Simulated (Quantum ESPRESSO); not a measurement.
# Valence photoemission of square BaC₂ monolayer: which shell makes which peak

Square BaC₂ monolayer, a = 4.407 Å in the plane. An LDA calculation by Quantum ESPRESSO (a plane-wave cutoff of 544 eV and 6 × 6 × 1 k-points). Each shell's density of states is weighted with its atomic cross section and its angular factor (unpolarised light, analyser at 90°) and broadened (Gaussian of 0.45 eV, Lorentzian of 0.2 eV growing by 0.05 eV per eV of depth). Atoms further below the surface count less.

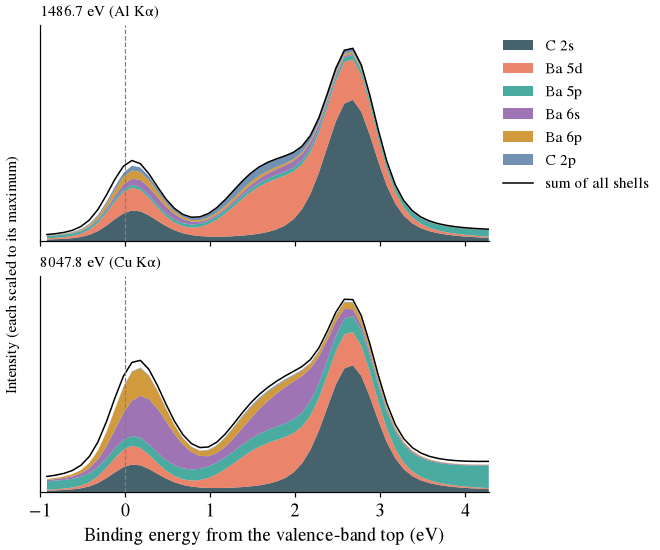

At 1486.7 eV the plotted intensity is a mix of C 2s (47 %) and Ba 5d (33 %). At 8047.8 eV the plotted intensity is a mix of C 2s (32 %), Ba 5d (20 %) and Ba 6s (19 %). The share of Ba 6s grows the most on going to the higher photon energy. Other strong lines lie outside the plot: Ba 5p at 12.5 eV and Ba 5s at 27.3 eV. Spin–orbit coupling, left out here, splits the Ba 5p line. With the lifetime broadening chosen here, their tails reach into the plot and count in the shares.

The levels are Kohn–Sham ones, so measured peaks can lie elsewhere, and satellites and background are missing. Spin–orbit coupling is left out; it splits the Ba 5p level in two, over 1 eV apart.

Measured cost of this study's runs, whether or not they are used above (LDA, BaC2, 3 atoms, k-mesh 6×6×1, cutoff 544.2 eV), all on 8 MPI ranks of Arm Neoverse N1, shared host:

| program | run | wall time |
| --- | --- | --- |
| Quantum ESPRESSO's pw.x | SCF | 24 s |
| Quantum ESPRESSO's projwfc.x | projections | 1.2 s |

Each time is that of one step. Some steps read the files of earlier runs, which need not all be listed here.

[This study's Quantum ESPRESSO runs used version 7.5.]
